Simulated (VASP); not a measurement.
# Geometry relaxation, with input and output: W$_{7}$S$_{16}$ (part 1 of 7)

W$_{7}$S$_{16}$ (defect cell, 23 atoms in the cell), computed with Kohn-Sham DFT of a periodic cell, PBEsol, VASP PAW PBE potentials, recommended, spin-polarised (VASP 6.6.1).

The structure derives from an entry of the Crystallography Open Database. It belongs to a series of runs on one base structure; here: atoms moved at random by about 0.05 A.

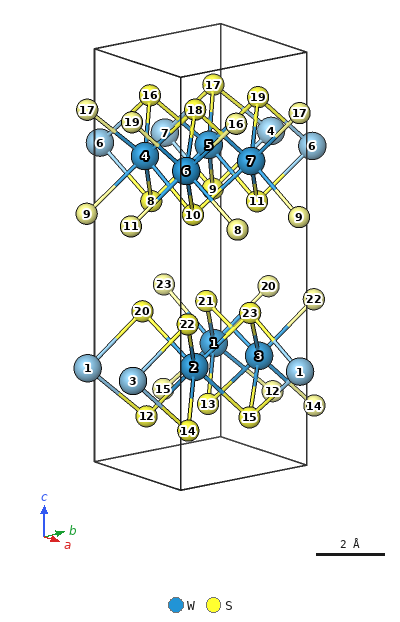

*The input geometry (ball-and-stick view of the cell of the calculation, seen slightly off an axis; neighbours outside the cell are drawn fainter; atoms are numbered from 1 in the order of the input). An atom can appear more than once, as a periodic image.*

## INCAR
```
SYSTEM = W7S16
ALGO = Normal
EDIFF = 1E-5
EDIFFG = -0.03
ENCUT = 350
GGA = PS
IBRION = 2
ISIF = 2
ISMEAR = 0
ISPIN = 2
ISYM = 0
KPAR = 4
LASPH = .True.
LCHARG = .False.
LMAXMIX = 4
LORBIT = 11
LREAL = Auto
LWAVE = .False.
MAGMOM = 0 0 0 0 0 0 0 0 0 0 0 0.6 -0.6 0.6 0 0 0 0 0 0.6 -0.6 0.6 0
NELM = 120
NSW = 60
NUPDOWN = 0
PREC = Accurate
SIGMA = 0.03
```

## KPOINTS
```
k-points
0
Gamma
  3 3 2
  0 0 0
```

## POSCAR
```
W7S16
1.0
    6.3064000000      0.0000000000      0.0000000000
   -3.1532000000      5.4615026064      0.0000000000
    0.0000000000      0.0000000000     12.3230000000
W S
7 16
Direct
    0.1639060000      0.8341390000      0.2478620000
    0.6671180000      0.3366510000      0.2550900000
    0.6791230000      0.8409100000      0.2521580000
    0.3322270000      0.1730680000      0.7526890000
    0.3440440000      0.6715840000      0.7503550000
    0.8274730000      0.1614240000      0.7511790000
    0.8381270000      0.6688860000      0.7451860000
    0.1690850000      0.3350220000      0.6223690000
    0.1604540000      0.8283650000      0.6219770000
    0.6600950000      0.3299980000      0.6236590000
    0.6708180000      0.8304150000      0.6264720000
    0.3390310000      0.1809840000      0.1223740000
    0.3354400000      0.6717210000      0.1223400000
    0.8303090000      0.1758130000      0.1219610000
    0.8305380000      0.6616940000      0.1244900000
    0.1658830000      0.3262580000      0.8789130000
    0.1661520000      0.8291450000      0.8742320000
    0.6675090000      0.3419460000      0.8779830000
    0.6702850000      0.8390180000      0.8780490000
    0.3270430000      0.1568760000      0.3773050000
    0.3276800000      0.6626330000      0.3714410000
    0.8291730000      0.1723270000      0.3793730000
    0.8295990000      0.6672130000      0.3771360000
```

Run on 4 threads of Intel Xeon (Granite Rapids), 64 GiB of memory available, shared host.

Launched with:
```bash
cat potpaw_PBE.64/W_sv/POTCAR potpaw_PBE.64/S/POTCAR > POTCAR
mpirun -np 4 vasp_std > vasp.out
```

## OSZICAR
```
N       E                     dE             d eps       ncg     rms          rms(c)
DAV:   1     0.175511265315E+04    0.17551E+04   -0.83825E+04  5312   0.123E+03
DAV:   2    -0.461696467371E+02   -0.18013E+04   -0.17419E+04  5464   0.382E+02
DAV:   3    -0.186635271063E+03   -0.14047E+03   -0.13653E+03  5696   0.105E+02
DAV:   4    -0.191527021546E+03   -0.48918E+01   -0.48481E+01  5560   0.195E+01
DAV:   5    -0.191710471467E+03   -0.18345E+00   -0.18300E+00  6096   0.361E+00    0.735E+01
DAV:   6    -0.184610260219E+03    0.71002E+01   -0.67653E+01  5596   0.236E+01    0.342E+01
DAV:   7    -0.184560166036E+03    0.50094E-01   -0.44834E+01  5551   0.174E+01    0.181E+01
DAV:   8    -0.181320408125E+03    0.32398E+01   -0.13794E+01  5569   0.912E+00    0.603E+00
DAV:   9    -0.181271645621E+03    0.48763E-01   -0.10334E+00  5467   0.289E+00    0.219E+00
DAV:  10    -0.181265864695E+03    0.57809E-02   -0.94101E-02  6046   0.941E-01    0.147E+00
DAV:  11    -0.181266991525E+03   -0.11268E-02   -0.36566E-02  5867   0.755E-01    0.999E-01
DAV:  12    -0.181262892485E+03    0.40990E-02   -0.36456E-02  5766   0.690E-01    0.537E-01
DAV:  13    -0.181261826870E+03    0.10656E-02   -0.63743E-03  5811   0.287E-01    0.286E-01
DAV:  14    -0.181261884011E+03   -0.57141E-04   -0.13097E-03  5944   0.105E-01    0.177E-01
DAV:  15    -0.181261827851E+03    0.56160E-04   -0.64786E-04  5896   0.643E-02    0.871E-02
DAV:  16    -0.181261832494E+03   -0.46436E-05   -0.14290E-04  5696   0.394E-02    0.469E-02
DAV:  17    -0.181261835537E+03   -0.30428E-05   -0.30562E-05  4064   0.240E-02
   1 F= -.18126184E+03 E0= -.18125612E+03  d E =-.181262E+03  mag=     0.0020
       N       E                     dE             d eps       ncg     rms          rms(c)
DAV:   1    -0.178683972920E+03    0.25779E+01   -0.16032E+02  5071   0.815E+01    0.825E+00
DAV:   2    -0.181902670280E+03   -0.32187E+01   -0.35935E+01  4725   0.194E+01    0.361E+00
DAV:   3    -0.181742748362E+03    0.15992E+00   -0.21089E+00  6048   0.464E+00    0.297E+00
DAV:   4    -0.181686878595E+03    0.55870E-01   -0.79077E-01  5820   0.161E+00    0.156E+00
DAV:   5    -0.181667388298E+03    0.19490E-01   -0.13553E-01  6008   0.753E-01    0.103E+00
DAV:   6    -0.181664475709E+03    0.29126E-02   -0.36420E-02  5544   0.552E-01    0.348E-01
DAV:   7    -0.181663956081E+03    0.51963E-03   -0.79606E-03  5776   0.328E-01    0.286E-01
DAV:   8    -0.181663838578E+03    0.11750E-03   -0.15555E-03  5624   0.125E-01    0.223E-01
DAV:   9    -0.181663728750E+03    0.10983E-03   -0.56726E-04  5728   0.565E-02    0.132E-01
DAV:  10    -0.181663654437E+03    0.74313E-04   -0.47429E-04  5448   0.540E-02    0.459E-02
DAV:  11    -0.181663658448E+03   -0.40107E-05   -0.15719E-04  4896   0.354E-02    0.306E-02
DAV:  12    -0.181663671289E+03   -0.12841E-04   -0.52845E-05  4096   0.166E-02    0.287E-02
DAV:  13    -0.181663691050E+03   -0.19761E-04   -0.58876E-05  3672   0.111E-02    0.304E-02
DAV:  14    -0.181663651932E+03    0.39118E-04   -0.27616E-04  4632   0.173E-02    0.245E-02
DAV:  15    -0.181663638267E+03    0.13665E-04   -0.12988E-04  4720   0.147E-02    0.167E-02
DAV:  16    -0.181663635225E+03    0.30422E-05   -0.46097E-05  3088   0.914E-03
   2 F= -.18166364E+03 E0= -.18165761E+03  d E =-.401800E+00  mag=     0.0000
       N       E                     dE             d eps       ncg     rms          rms(c)
DAV:   1    -0.181507348076E+03    0.15629E+00   -0.13112E+01  5056   0.237E+01    0.231E+00
DAV:   2    -0.181750734075E+03   -0.24339E+00   -0.26845E+00  4746   0.540E+00    0.103E+00
DAV:   3    -0.181755157857E+03   -0.44238E-02   -0.31485E-01  6080   0.128E+00    0.108E+00
DAV:   4    -0.181736790640E+03    0.18367E-01   -0.52962E-02  5882   0.541E-01    0.430E-01
DAV:   5    -0.181736383060E+03    0.40758E-03   -0.10778E-02  5568   0.244E-01    0.282E-01
DAV:   6    -0.181735980548E+03    0.40251E-03   -0.29576E-03  5608   0.149E-01    0.128E-01
DAV:   7    -0.181735970609E+03    0.99393E-05   -0.61520E-04  5696   0.772E-02    0.569E-02
DAV:   8    -0.181735963797E+03    0.68112E-05   -0.20616E-04  5784   0.501E-02    0.446E-02
DAV:   9    -0.181735955297E+03    0.85005E-05   -0.47075E-05  4424   0.290E-02
   3 F= -.18173596E+03 E0= -.18172943E+03  d E =-.474120E+00  mag=     0.0000
       N       E                     dE             d eps       ncg     rms          rms(c)
DAV:   1    -0.181651715022E+03    0.84249E-01   -0.12698E+01  4910   0.199E+01    0.252E+00
DAV:   2    -0.181849598560E+03   -0.19788E+00   -0.22573E+00  4700   0.465E+00    0.115E+00
DAV:   3    -0.181843795315E+03    0.58032E-02   -0.30122E-01  6096   0.130E+00    0.123E+00
DAV:   4    -0.181829937859E+03    0.13857E-01   -0.10704E-01  5748   0.517E-01    0.491E-01
DAV:   5    -0.181829270635E+03    0.66722E-03   -0.10232E-02  5744   0.285E-01    0.332E-01
DAV:   6    -0.181828995543E+03    0.27509E-03   -0.38341E-03  5715   0.252E-01    0.128E-01
DAV:   7    -0.181828889483E+03    0.10606E-03   -0.85894E-04  5728   0.121E-01    0.744E-02
DAV:   8    -0.181828870806E+03    0.18677E-04   -0.14217E-04  5702   0.492E-02    0.532E-02
DAV:   9    -0.181828859356E+03    0.11449E-04   -0.41067E-05  4400   0.259E-02    0.307E-02
DAV:  10    -0.181828855512E+03    0.38439E-05   -0.33606E-05  4048   0.197E-02
   4 F= -.18182886E+03 E0= -.18182418E+03  d E =-.929002E-01  mag=     0.0000
       N       E                     dE             d eps       ncg     rms          rms(c)
DAV:   1    -0.181818511915E+03    0.10347E-01   -0.11099E+00  4881   0.591E+00    0.730E-01
DAV:   2    -0.181835095913E+03   -0.16584E-01   -0.18794E-01  4710   0.137E+00    0.302E-01
DAV:   3    -0.181835231053E+03   -0.13514E-03   -0.21246E-02  6096   0.346E-01    0.345E-01
DAV:   4    -0.181834121104E+03    0.11099E-02   -0.77958E-03  5856   0.146E-01    0.142E-01
DAV:   5    -0.181834072412E+03    0.48692E-04   -0.63625E-04  5307   0.792E-02    0.810E-02
DAV:   6    -0.181834070068E+03    0.23440E-05   -0.24609E-04  5768   0.781E-02    0.362E-02
DAV:   7    -0.181834060687E+03    0.93810E-05   -0.65323E-05  5008   0.386E-02
   5 F= -.18183406E+03 E0= -.18183031E+03  d E =-.981054E-01  mag=    -0.0000
       N       E                     dE             d eps       ncg     rms          rms(c)
DAV:   1    -0.181776443047E+03    0.57627E-01   -0.97184E+00  4816   0.157E+01    0.216E+00
DAV:   2    -0.181886988580E+03   -0.11055E+00   -0.12837E+00  4764   0.362E+00    0.751E-01
DAV:   3    -0.181885478249E+03    0.15103E-02   -0.47583E-02  6008   0.710E-01    0.601E-01
DAV:   4    -0.181884306470E+03    0.11718E-02   -0.14110E-02  5872   0.286E-01    0.389E-01
DAV:   5    -0.181883449056E+03    0.85741E-03   -0.43611E-03  5712   0.165E-01    0.200E-01
DAV:   6    -0.181883485690E+03   -0.36634E-04   -0.87095E-04  5560   0.986E-02    0.799E-02
DAV:   7    -0.181883483281E+03    0.24092E-05   -0.16717E-04  5776   0.667E-02    0.539E-02
DAV:   8    -0.181883471242E+03    0.12038E-04   -0.39894E-05  4504   0.291E-02    0.333E-02
DAV:   9    -0.181883463844E+03    0.73982E-05   -0.25046E-05  3848   0.158E-02
   6 F= -.18188346E+03 E0= -.18188250E+03  d E =-.494032E-01  mag=    -0.0000
       N       E                     dE             d eps       ncg     rms          rms(c)
DAV:   1    -0.181883419098E+03    0.52144E-04   -0.76649E-03  4916   0.439E-01    0.557E-02
DAV:   2    -0.181883508981E+03   -0.89883E-04   -0.10263E-03  5035   0.102E-01    0.239E-02
DAV:   3    -0.181883507553E+03    0.14276E-05   -0.28556E-05  4044   0.188E-02
   7 F= -.18188351E+03 E0= -.18188256E+03  d E =-.494469E-01  mag=    -0.0000
       N       E                     dE             d eps       ncg     rms          rms(c)
DAV:   1    -0.181861680149E+03    0.21829E-01   -0.52487E+00  4786   0.105E+01    0.151E+00
DAV:   2    -0.181913253711E+03   -0.51574E-01   -0.58913E-01  4952   0.239E+00    0.560E-01
DAV:   3    -0.181912371391E+03    0.88232E-03   -0.16427E-02  6016   0.425E-01    0.392E-01
DAV:   4    -0.181911983464E+03    0.38793E-03   -0.44533E-03  5857   0.179E-01    0.285E-01
DAV:   5    -0.181911571688E+03    0.41178E-03   -0.25141E-03  5880   0.129E-01    0.117E-01
DAV:   6    -0.181911581252E+03   -0.95636E-05   -0.36709E-04  5294   0.505E-02    0.538E-02
DAV:   7    -0.181911576825E+03    0.44269E-05   -0.39972E-05  4888   0.276E-02
   8 F= -.18191158E+03 E0= -.18191069E+03  d E =-.280693E-01  mag=    -0.0000
       N       E                     dE             d eps       ncg     rms          rms(c)
DAV:   1    -0.181911416684E+03    0.16457E-03   -0.31091E-02  4876   0.803E-01    0.132E-01
DAV:   2    -0.181911724215E+03   -0.30753E-03   -0.36473E-03  5168   0.187E-01    0.441E-02
DAV:   3    -0.181911722236E+03    0.19794E-05   -0.10652E-04  5928   0.374E-02    0.257E-02
DAV:   4    -0.181911720729E+03    0.15066E-05   -0.26520E-05  4024   0.177E-02
   9 F= -.18191172E+03 E0= -.18191083E+03  d E =-.282132E-01  mag=    -0.0000
       N       E                     dE             d eps       ncg     rms          rms(c)
DAV:   1    -0.181904870533E+03    0.68517E-02   -0.14952E+00  4788   0.593E+00    0.887E-01
DAV:   2    -0.181921322934E+03   -0.16452E-01   -0.18474E-01  4874   0.138E+00    0.327E-01
DAV:   3    -0.181920961113E+03    0.36182E-03   -0.57112E-03  5856   0.278E-01    0.217E-01
DAV:   4    -0.181920837745E+03    0.12337E-03   -0.15024E-03  5830   0.125E-01    0.168E-01
DAV:   5    -0.181920718529E+03    0.11922E-03   -0.78758E-04  5800   0.822E-02    0.526E-02
DAV:   6    -0.181920723687E+03   -0.51576E-05   -0.99661E-05  5094   0.294E-02
  10 F= -.18192072E+03 E0= -.18191997E+03  d E =-.900296E-02  mag=    -0.0000
       N       E                     dE             d eps       ncg     rms          rms(c)
DAV:   1    -0.181920681031E+03    0.37498E-04   -0.65311E-03  4946   0.391E-01    0.767E-02
DAV:   2    -0.181920751971E+03   -0.70940E-04   -0.86511E-04  5192   0.927E-02    0.253E-02
DAV:   3    -0.181920751294E+03    0.67733E-06   -0.28029E-05  4080   0.212E-02
  11 F= -.18192075E+03 E0= -.18192001E+03  d E =-.903056E-02  mag=     0.0000
       N       E                     dE             d eps       ncg     rms          rms(c)
DAV:   1    -0.181918765438E+03    0.19865E-02   -0.32362E-01  4950   0.307E+00    0.348E-01
DAV:   2    -0.181922950574E+03   -0.41851E-02   -0.47738E-02  4792   0.707E-01    0.133E-01
DAV:   3    -0.181922918264E+03    0.32310E-04   -0.11161E-03  5648   0.121E-01    0.868E-02
DAV:   4    -0.181922891691E+03    0.26573E-04   -0.14667E-04  5680   0.458E-02    0.592E-02
DAV:   5    -0.181922883847E+03    0.78439E-05   -0.78919E-05  5392   0.398E-02
  12 F= -.18192288E+03 E0= -.18192220E+03  d E =-.213255E-02  mag=     0.0000
       N       E                     dE             d eps       ncg     rms          rms(c)
DAV:   1    -0.181922766105E+03    0.12559E-03   -0.13924E-02  5002   0.640E-01    0.782E-02
DAV:   2    -0.181922944493E+03   -0.17839E-03   -0.20741E-03  4972   0.147E-01    0.308E-02
DAV:   3    -0.181922943719E+03    0.77343E-06   -0.50325E-05  5192   0.246E-02
  13 F= -.18192294E+03 E0= -.18192227E+03  d E =-.219243E-02  mag=    -0.0000
       N       E                     dE             d eps       ncg     rms          rms(c)
DAV:   1    -0.181921569254E+03    0.13752E-02   -0.14661E-01  4955   0.215E+00    0.217E-01
DAV:   2    -0.181923597177E+03   -0.20279E-02   -0.23479E-02  4765   0.491E-01    0.921E-02
DAV:   3    -0.181923587772E+03    0.94045E-05   -0.54278E-04  5648   0.803E-02    0.566E-02
DAV:   4    -0.181923578354E+03    0.94187E-05   -0.83263E-05  5113   0.258E-02
  14 F= -.18192358E+03 E0= -.18192293E+03  d E =-.634634E-03  mag=     0.0000
       N       E                     dE             d eps       ncg     rms          rms(c)
DAV:   1    -0.181923567043E+03    0.20729E-04   -0.73033E-04  4980   0.146E-01    0.253E-02
DAV:   2    -0.181923576734E+03   -0.96906E-05   -0.13914E-04  4992   0.372E-02    0.970E-03
DAV:   3    -0.181923576132E+03    0.60179E-06   -0.11283E-05  3222   0.107E-02
  15 F= -.18192358E+03 E0= -.18192291E+03  d E =-.632413E-03  mag=    -0.0000
       N       E                     dE             d eps       ncg     rms          rms(c)
DAV:   1    -0.181922945541E+03    0.63119E-03   -0.77867E-02  4813   0.150E+00    0.161E-01
DAV:   2    -0.181923925635E+03   -0.98009E-03   -0.11318E-02  4852   0.342E-01    0.632E-02
DAV:   3    -0.181923925792E+03   -0.15751E-06   -0.24831E-04  5776   0.544E-02    0.404E-02
DAV:   4    -0.181923920321E+03    0.54708E-05   -0.30841E-05  3996   0.203E-02
  16 F= -.18192392E+03 E0= -.18192328E+03  d E =-.344189E-03  mag=    -0.0000
```

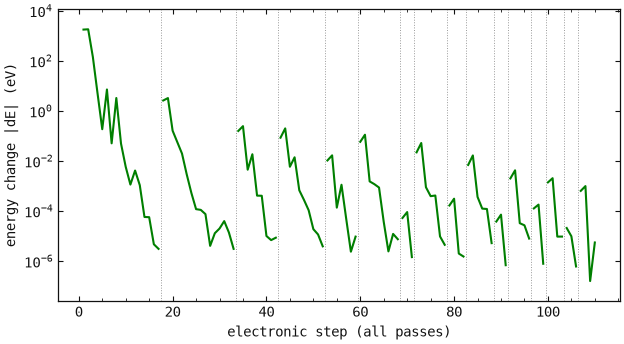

*Convergence of the self-consistent field: energy change |dE| against the electronic step. Each stretch between dotted lines is the SCF of one geometry step of a relaxation.*

The 16 ionic steps take 3 to 17 electronic steps each. The density is held fixed in the first few steps, and dE rises again when its update begins.

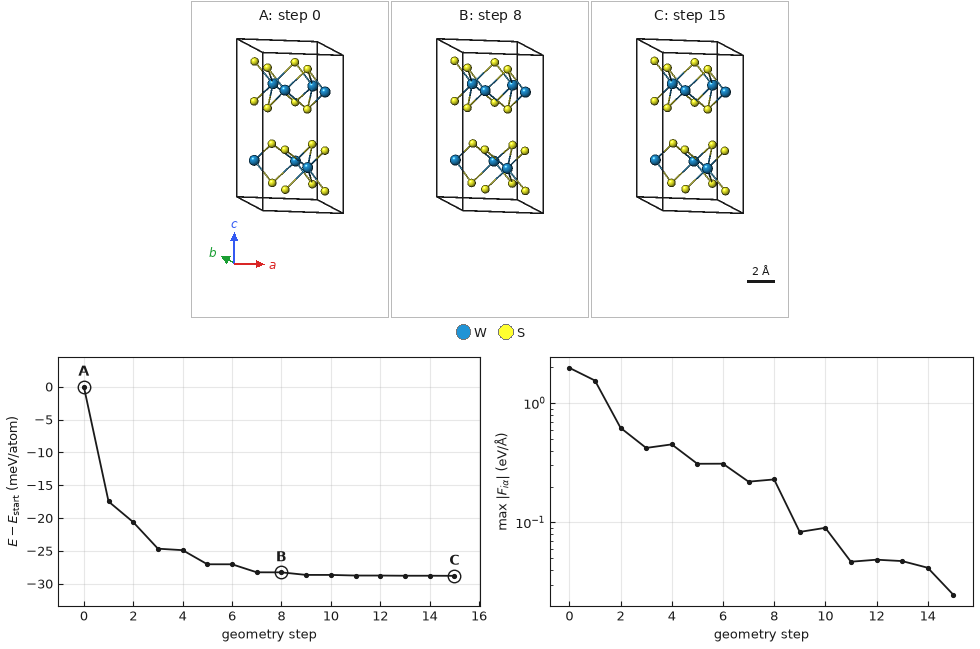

*Frames of the relaxation (ball-and-stick view of the cell of the calculation, seen slightly off an axis) above the curves, on which the letters mark them (steps are counted from 0).*

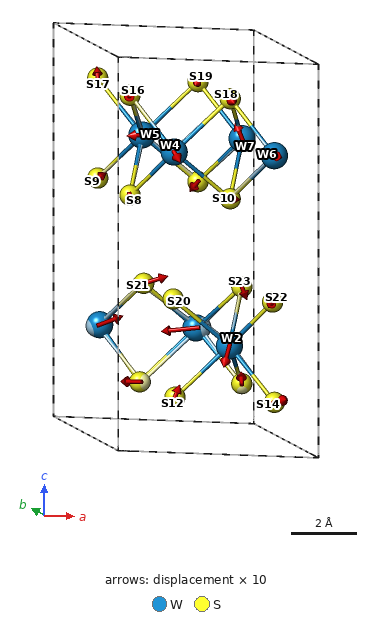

*Start (faint) and end (solid) with the displacements as red arrows, magnified 10 times (ball-and-stick view of the cell of the calculation, seen slightly off an axis).*

The largest move is that of W3, 0.13 Å. Largest moves by element: W 0.13 Å, S 0.11 Å. The cell stays as it was. Among the contacts that change: W2–S12 2.427 → 2.311 Å, W3–S14 2.435 → 2.325 Å, W3–S21 2.418 → 2.313 Å, W7–S11 2.316 → 2.401 Å. Among the angles that change: S14–W3–S21 132.4° → 141.0°, S14–W3–S23 139.7° → 133.2°, S15–W3–S22 139.8° → 134.6°. Over 15 geometry steps the energy falls by 28.8 meV per atom. Largest force component: 2 eV/Å at the start, 0.025 eV/Å at the end. (Atoms are counted from 1 in the order of the input.)

## Parts of OUTCAR
```
SYSTEM = W7S16
   EDIFF = 1E-5
   EDIFFG = -0.03
   ENCUT = 350
   GGA = PS
   IBRION = 2
   ISIF = 2
   ISMEAR = 0
   ISPIN = 2
   ISYM = 0
   LASPH = .True.
   LORBIT = 11
   LREAL = Auto
   NELM = 120
   NSW = 60
   NUPDOWN = 0
   PREC = Accurate
```

The PBEsol relaxation behind this (23 atoms in its input) took 24 min (wall time) on 4 MPI ranks of Intel Xeon 6975P-C (Granite Rapids). The machine was shared with other jobs, which can slow a run.
